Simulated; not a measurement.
## Where Bi_Na puts its levels in the gap of Na3BrO (Pm-3m)

Wanted: the transition levels of a substitutional impurity in Na3BrO (Pm-3m), from a cell of 60 host atoms with 1 Na taken out and 1 Bi put in.

Calculated with an electronic-structure code; place-levels on PBEsol runs: charge-transition levels and formation energies with image-charge correction and potential alignment at the atomic sites.

**1. The structure**

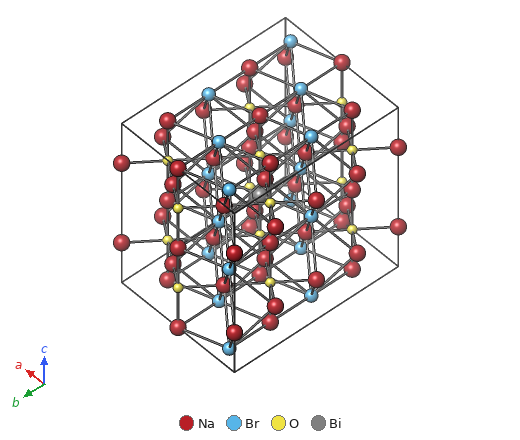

The starting structure, seen from a free direction (sodium red, bromine blue, oxygen yellow, bismuth grey). Some periodic images of atoms are drawn too.

The cell holds 60 atoms: 35 Na, 12 Br, 12 O and 1 Bi. Cell: a = 10.156 Å, b = 12.847 Å, c = 9.084 Å, α = 90.0°, β = 90.0°, γ = 108.4°. It derives from Na3BrO (space group Pm-3m). Nearest the centre at fractional (0.667, 0.417, 0.500): Bi24 at 0.00 Å, O15 at 2.27 Å, O30 at 2.27 Å, Na3 at 3.21 Å, Na18 at 3.21 Å, Br55 at 3.21 Å, Na5 at 3.21 Å, Na20 at 3.21 Å.

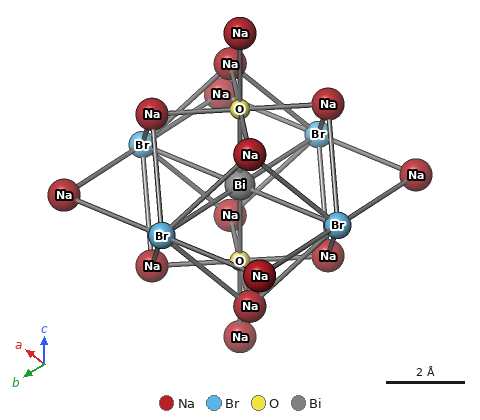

The atoms within 5 Å of the centre.

The host's dielectric constants go in as inputs: 3.26 for the electrons alone, 9.40 with the ions, from a response run on this crystal (DFPT, PBEsol) at that run's own cell.

The cell's shortest repeat is 9.1 Å.

**2. What was run first**

Levels follow from differences of total energies between charge states, each relaxed by itself.

Each atom starts 0.05 Å or so off its site in a random direction: a symmetric start keeps its symmetry, and would miss off-centre moves and Jahn–Teller distortions. Forces are taken at one point at (¼, ¼, ¼). The cell holds 1 electron fewer than the neutral one, with a uniform background that keeps it neutral on the whole. The electron count is odd, so at least one spin is unpaired; this run locks the moment at 1 μB.

The sampling was tested on the host first: at the k-points planned (1x1x1 shifted 0.25 0.25 0.25) its energy lies 0.000 eV an atom from the dense-mesh value, under the bound of 0.02 eV set for this test; that bounds the host's error, not the defect's.

One state's input; the others differ in charge, spin, start and seed, and in occupations where the table says so.

File qp1_M1.relax/input.yaml:

```yaml
crystal:
  lattice:
    - [9.08406599, 4.54203299, 0.0]
    - [-9.08406599, 9.08406599, 0.0]
    - [0.0, 0.0, 9.08406599]
  atoms:
    - { symbol: Na, position: [0.16666667, 0.16666667, 0.25] }
    - { symbol: Na, position: [0.5, 0.0, 0.25] }
    - { symbol: Na, position: [0.83333333, 0.33333333, 0.25] }
[... 1 atom line left out ...]
    - { symbol: Na, position: [0.5, 0.25, 0.25] }
[... 3 atom lines left out ...]
    - { symbol: Na, position: [0.66666667, 0.41666667, 0.0] }
[... 5 atom lines left out ...]
    - { symbol: O, position: [0.66666667, 0.41666667, 0.25] }
[... 2 atom lines left out ...]
    - { symbol: Na, position: [0.83333333, 0.33333333, 0.75] }
[... 1 atom line left out ...]
    - { symbol: Na, position: [0.5, 0.25, 0.75] }
[... 1 atom line left out ...]
    - { symbol: Na, position: [0.0, 0.25, 0.5] }
    - { symbol: Na, position: [0.33333333, 0.08333333, 0.5] }
    - { symbol: Bi, position: [0.66666667, 0.41666667, 0.5] }
[... 1 atom line left out ...]
    - { symbol: Br, position: [0.33333333, 0.33333333, 0.5] }
    - { symbol: Br, position: [0.66666667, 0.16666667, 0.5] }
[... 2 atom lines left out ...]
    - { symbol: O, position: [0.66666667, 0.41666667, 0.75] }
[... 1 atom line left out ...]
    - { symbol: Na, position: [0.5, 0.5, 0.25] }
[... 3 atom lines left out ...]
    - { symbol: Na, position: [0.83333333, 0.58333333, 0.25] }
[... 10 atom lines left out ...]
    - { symbol: Na, position: [0.5, 0.5, 0.75] }
[... 3 atom lines left out ...]
    - { symbol: Na, position: [0.83333333, 0.58333333, 0.75] }
    - { symbol: Na, position: [0.0, 0.75, 0.5] }
    - { symbol: Na, position: [0.33333333, 0.58333333, 0.5] }
[... 1 atom line left out ...]
    - { symbol: Br, position: [0.0, 0.5, 0.5] }
[... 1 atom line left out ...]
    - { symbol: Br, position: [0.66666667, 0.66666667, 0.5] }
[... 2 atom lines left out ...]
    - { symbol: O, position: [0.66666667, 0.91666667, 0.75] }
  host:
    repeats: [1, 2, 2]
    atoms:
      - { symbol: Na, position: [0.16666667, 0.33333333, 0.5] }
      - { symbol: Na, position: [0.5, 0.0, 0.5] }
      # ... 13 more atoms of the perfect host
total_charge: 1
basis:
  ecutwfc: 420
  xc_grid: 2
hamiltonian:
  xc: pbesol
kpoints:
  mp_grid: { grid: [1, 1, 1], shift: [0.25, 0.25, 0.25] }
magnetization:
  spin_polarized: true
  initial_magnetization: 1
  spin_locking: { lock_magnetization: hard }
scf:
  occupations: { method: fixed }
  max_iter: 100
output:
  forces: true
  charged_corrections:
    epsilon: 3.26
    static_epsilon: 9.4
    defect_position: [0.666667, 0.416667, 0.5]
relax:
  f_tol: 0.02
  max_steps: 80
  random_displacement: { amplitude: 0.05, seed: 6035 }
checkpoint:
  write: "../qp1_M1.relax.run"
  compress: false
  write_wavefunctions: true
  write_every: 100000
```

Run with:

```
$ dft run input.yaml --threads 4 --pin off --max-ram 7536MiB --backend cpu --events-out ev --progress --plain --runs-dir out
```

The relaxed structure is kept and the sampling changed to a 2×2×2 shifted mesh.

The run of this state that the levels use, under PBEsol:

File qp1_M1.point/input.yaml:

```yaml
crystal:
  checkpoint: "../qp1_M1.relax.run"
  host: checkpoint
total_charge: 1
basis:
  ecutwfc: 420
  xc_grid: 2
hamiltonian:
  xc: pbesol
kpoints:
  mp_grid: { grid: [2, 2, 2], shift: [0.5, 0.5, 0.5] }
magnetization:
  spin_polarized: true
  initial_magnetization: 1
  spin_locking: { lock_magnetization: hard }
scf:
  occupations: { method: fermi_dirac, width: 0.01 }
  max_iter: 100
output:
  forces: true
  eigenvalues: true
  charged_corrections:
    epsilon: 3.26
    static_epsilon: 9.4
    defect_position: [0.666667, 0.416667, 0.5]
  eigenstates: { localisation: true }
  populations: true
  efg: {}
checkpoint:
  read: "../qp1_M1.relax.run"
  write: "../qp1_M1.point.run"
  compress: false
  write_wavefunctions: false
  write_every: 100000
```

Relaxations under PBEsol at one point at (¼, ¼, ¼); times on 4 threads of Arm Neoverse V1, shared host:

```tsv
charge	moment (μB)	occupations	outcome	steps	largest displacement against the far atoms (Å)	time
0	0	fixed	converged	21	0.66	6.7 min
+1	1	fixed	converged	6	0.26	4.1 min
+2	0	fixed	converged	7	0.18	1.8 min
0	2	fixed	converged	5	0.30	2.8 min
```

Single points under PBEsol at a 2×2×2 shifted mesh; times on 4 threads of Arm Neoverse V1, shared host:

```tsv
charge	moment (μB)	occupations	outcome	time
0	0	fermi-dirac	converged	1.9 min
+1	1	fermi-dirac	converged	3.5 min
+2	0	fermi-dirac	converged	1.8 min
0	2	fermi-dirac	converged	4.2 min
```

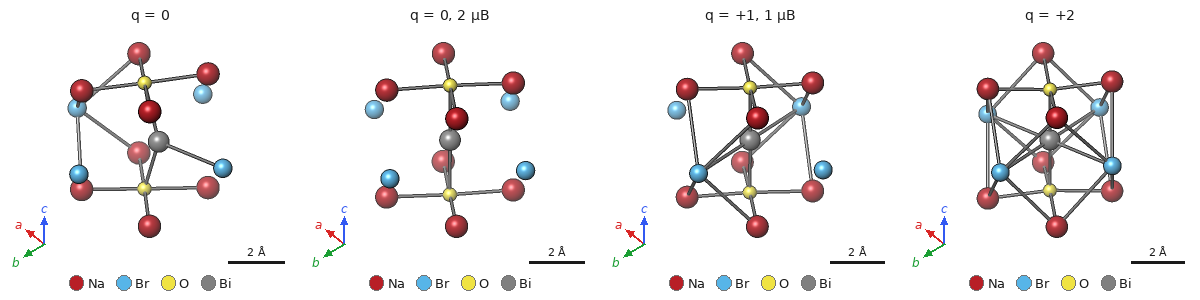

The structures near the centre after relaxation with PBEsol, by charge. Bonds to atoms that aren't drawn are left out.

Distances (Å) from Bi24 to the nearest atoms after relaxation with PBEsol:

```tsv
charge	moment (μB)	1.	2.	3.	4.	5.	6.
0	0	O 2.34	O 2.34	Br 2.99	Na 3.10	Na 3.10	Na 3.11
0	2	O 2.33	O 2.33	Na 3.25	Na 3.26	Na 3.26	Na 3.26
+1	1	O 2.27	O 2.28	Br 3.07	Br 3.08	Na 3.32	Na 3.32
+2	0	O 2.23	O 2.23	Br 3.03	Br 3.03	Br 3.03	Br 3.03
```

**3. Levels against the band edges, PBEsol**

A charged cell interacts with its images and the background, and its potential has another zero than the host's. place-levels removes the first by a point-charge model, screened by the static dielectric constant since the ions have relaxed around the charge, and the second by comparing potentials at atoms far from the defect.

The host is a run of the defect-free crystal in the same cutoffs, grids and k-points, so that basis and sampling errors cancel in part in the differences. Its band edges come from a run of the primitive cell that searches the zone for them. The host is run in a cell of 15 atoms on a matching mesh. Chemical potentials are energies per atom of Na (bcc) and Bi (A7 rhombohedral), run with the same functional and cutoff.

File levels.point.yaml:

```yaml
host:
  run: host.point.run
  levels_from: { run: edges.point.run }
states: [q0.point.run, qp1_M1.point.run, qp2.point.run, q0_M2.point.run]
geometry_from:
  q0.point.run: q0.relax.run
  qp1_M1.point.run: qp1_M1.relax.run
  qp2.point.run: qp2.relax.run
  q0_M2.point.run: q0_M2.relax.run
chemical_potentials:
  Na:
    energy: -1475.868162
    dataset: "<sha256 of the dataset>"
  Bi:
    energy: -12242.003205
    dataset: "<sha256 of the dataset>"
epsilon: 3.26
static_epsilon: 9.4
vertical:
  - { from: qp1_M1.point.run, to: qp1_M1.point_neutral.run }
  - { from: qp2.point.run, to: qp2.point_neutral.run }
```

Run with:

```
$ dft place-levels levels.point.yaml -- --threads 4 --pin off --max-ram 7536MiB
```

Numbers of over 12 decimals in the logs are rounded to 6 here.

What it wrote:

```text
[... repeated set-up lines and file paths are left out, and long positions are rounded to six places ...]
(+2/+1) 0.742 eV above the valence edge, 1.196 eV under the conduction edge
(+1/0) 1.114 eV above the valence edge, 0.824 eV under the conduction edge
formation energy of charge +2: +0.998 eV with the Fermi level at the valence edge
formation energy of charge +1: +1.740 eV with the Fermi level at the valence edge
formation energy of charge 0: +2.854 eV with the Fermi level at the valence edge
vertical +1 to 0: no energy, since no alignment is typed
  the change from vertical[0].from (qp1_M1.point.run) to vertical[0].to (qp1_M1.point_neutral.run): by its spins about the atoms it stands at 0.667 0.416 0.500, with an rms radius of about 2.5 Å (1.7 1.0 1.5 Å across the planes of the cell's vectors); [...]
vertical +2 to 0: no energy, since no alignment is typed
  the change from vertical[1].from (qp2.point.run) to vertical[1].to (qp2.point_neutral.run): by its potential at epsilon 3.26 it stands at 0.667 0.416 0.500, with an rms radius of about 3.9 Å (2.1 2.9 1.6 Å across the planes of the cell's vectors); [...]
  edges by pbesol of host.levels_from (edges.point.run), its mesh sampled to repeats of 27.25 Å (the valence edge +0.043 eV and the conduction edge -0.624 eV from those of the host's own run), gap 1.938 eV; the host is sampled to repeats of 27.25 Å
  the defect's cells are sampled to repeats of 27.25 Å, like sampling
  charge +2: -103523.7767 eV with its correction of +1.373 eV, at epsilon 9.4, aligned at sites: +0.2773 eV, mean over 45 atomic sites at or beyond 4.54 Å from the defect at [0.6667, 0.4167, 0.5000], with -0.041865 for the charge's moments and without [...]
  charge +1: -103519.5072 eV with its correction of +0.499 eV, at epsilon 9.4, aligned at sites: +0.2946 eV, mean over 45 atomic sites at or beyond 4.54 Å from the defect at [0.6667, 0.4167, 0.5000], with -0.024713 for the charge's moments and without [...]
  charge 0: +0.000 eV for its dipole among its images, +0.000 omitted
  charge 0: states[0] (q0.point.run) stands 0.205 eV higher, with a moment of 0.00 μB against 2.00
  of states[2] (qp2.point.run): it parts from the run at its places by a charge that spreads by about 2.9 Å along one vector (2.1 Å or more is wide), by its potential at epsilon 3.26, taken for that of held ions (one typed too small widens it), where the cell [...]
  of states[1] (qp1_M1.point.run): it parts from the run at its places by a charge that spreads by about 1.7 Å along one vector (1.7 Å or more is wide), by the spins about the atoms, where the cell does not tell a trapped carrier from a band state. [...]
  of states[3] (q0_M2.point.run): its alignment with the host at atomic sites is doubtful: the mean over the far sites moves by -0.0630 eV from their farther parts to their nearer, more than 0.05 eV. [...]
  of states[0] (q0.point.run): its alignment with the host at atomic sites is doubtful: the mean over the far sites moves by -0.1043 eV from their farther parts to their nearer, more than 0.05 eV. [...]
  of vertical[0].from (qp1_M1.point.run): its displacements don't fall off away from the defect: farther atoms stand 0.054 Å off the host's places. [...]
  of vertical[0].to (qp1_M1.point_neutral.run): its displacements don't fall off away from the defect: farther atoms stand 0.054 Å off the host's places. [...]
  of vertical[1].from (qp2.point.run): its displacements don't fall off away from the defect: farther atoms stand 0.092 Å off the host's places. [...]
  of vertical[1].to (qp2.point_neutral.run): its displacements don't fall off away from the defect: farther atoms stand 0.092 Å off the host's places. [...]
```

Elapsed: 0.4 s, on 4 threads of Arm Neoverse V1, shared host.

Under PBEsol the gap is 1.94 eV, (+2/+1) 0.74, (+1/0) 1.11 eV.

Levels between the charges placed, in eV above the valence top:

```tsv
	gap (eV)	(+2/+1)	(+1/0)
PBEsol	1.94	0.74	1.11
```

Corrections by state:

```tsv
charge	moment (μB)	image terms and alignment (eV)	band filling (eV)	ε used	over the lowest of its charge, as the program ranks them, band filling apart (eV)
+2	0.0	1.373	-	9.40	0.000
+1	1.0	0.499	-	9.40	0.000
0	2.0	0.000	-	-	0.000
0	0.0	0.000	-	-	0.205
```

The charged structures listed were also run neutral, and place-levels reads from each pair, by the potential or the spins, how wide the charge is by which they differ; that can be the carrier of either run.

```tsv
charge	rms radius (Å)	spread where it is widest against the cell (Å)	wide from (Å)	reading
+2	3.9	2.91	2.11	wide
+1	2.5	1.69	1.67	wide
```

The neutral runs of these pairs need not share the spin of the lowest neutral state, and very wide values only mean spread over the cell.

From the program's caveats on the states, each cut to its opening words:

- charge +2: it parts from the run at its places by a charge that spreads by about 2.9 Å along one vector (2.1 Å or more is wide), by its potential at epsilon 3.26, taken [...]
- charge +2: the far atoms show a dipole or second moment of the defect's charge, for which the correction takes or leaves out 0.084 eV: further moments aren't read, and [...]
- charge +2: its displacements don't fall off away from the defect: farther atoms stand 0.092 Å off the host's places
- charge +1 (1 μB): it parts from the run at its places by a charge that spreads by about 1.7 Å along one vector (1.7 Å or more is wide), by the spins about the atoms, where the [...]
- charge +1 (1 μB): its displacements don't fall off away from the defect: farther atoms stand 0.054 Å off the host's places
- charge 0 (2 μB): its alignment with the host at atomic sites is doubtful: the mean over the far sites moves by -0.0630 eV from their farther parts to their nearer, more than [...]
- charge 0 (2 μB): its displacements don't fall off away from the defect: farther atoms stand 0.036 Å off the host's places
- charge 0: its alignment with the host at atomic sites is doubtful: the mean over the far sites moves by -0.1043 eV from their farther parts to their nearer, more than [...]
- charge 0: its displacements don't fall off away from the defect: farther atoms stand 0.077 Å off the host's places

Chemical potentials of the elements' reference phases, run alike. Formation energy by charge state (elemental references; gap 1.94 eV):

```tsv
charge	at valence top (eV)	at conduction bottom (eV)	correction included (eV)
+2	1.00	4.87	1.37
+1	1.74	3.68	0.50
0	2.85	2.85	0.00
```

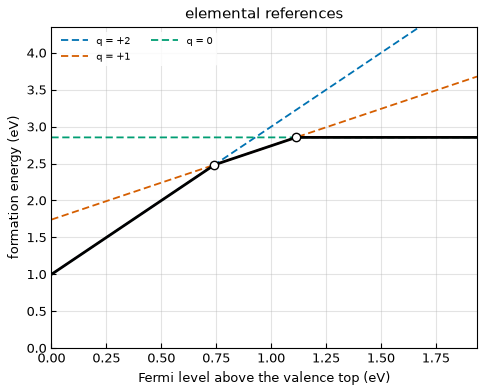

Formation energy against Fermi level; the thick line follows the lowest charge state and circles mark the transition levels.

Charge transition levels, in eV, zero at the valence-band top of the host:

```tsv
	conduction bottom	valence top
Bi_Na	1.94	0.00
```

```tsv
	level	energy (eV)
Bi_Na	(+2/+1)	0.74
Bi_Na	(+1/0)	1.11
```

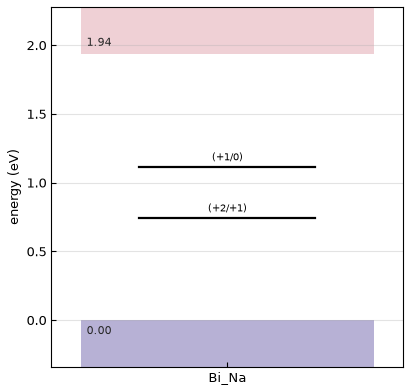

Charge transition levels. Shaded: valence and conduction bands.

(Part 1 of 2 ends here.)

[Logs are printed without paths, hosts, clocks, repeated set-up lines and the standing remarks that a program may print on its own settings, such as how far it seeks lower states.]

[Hosts, paths, dates, database ids (printed as entryN), source tags and the programs' standing remarks are cut or masked in the printed files.]

[Where a table of states has a column of steps, it counts the stored structures, which are thinned; the runs took as many ionic steps or more.]

[A defect's name tells the site on which it was built; relaxed atoms can leave that site.]

[For some hosts the program warned that the k-mesh of the response run may be too coarse for force constants and the static dielectric constant; such warnings are not shown here.]
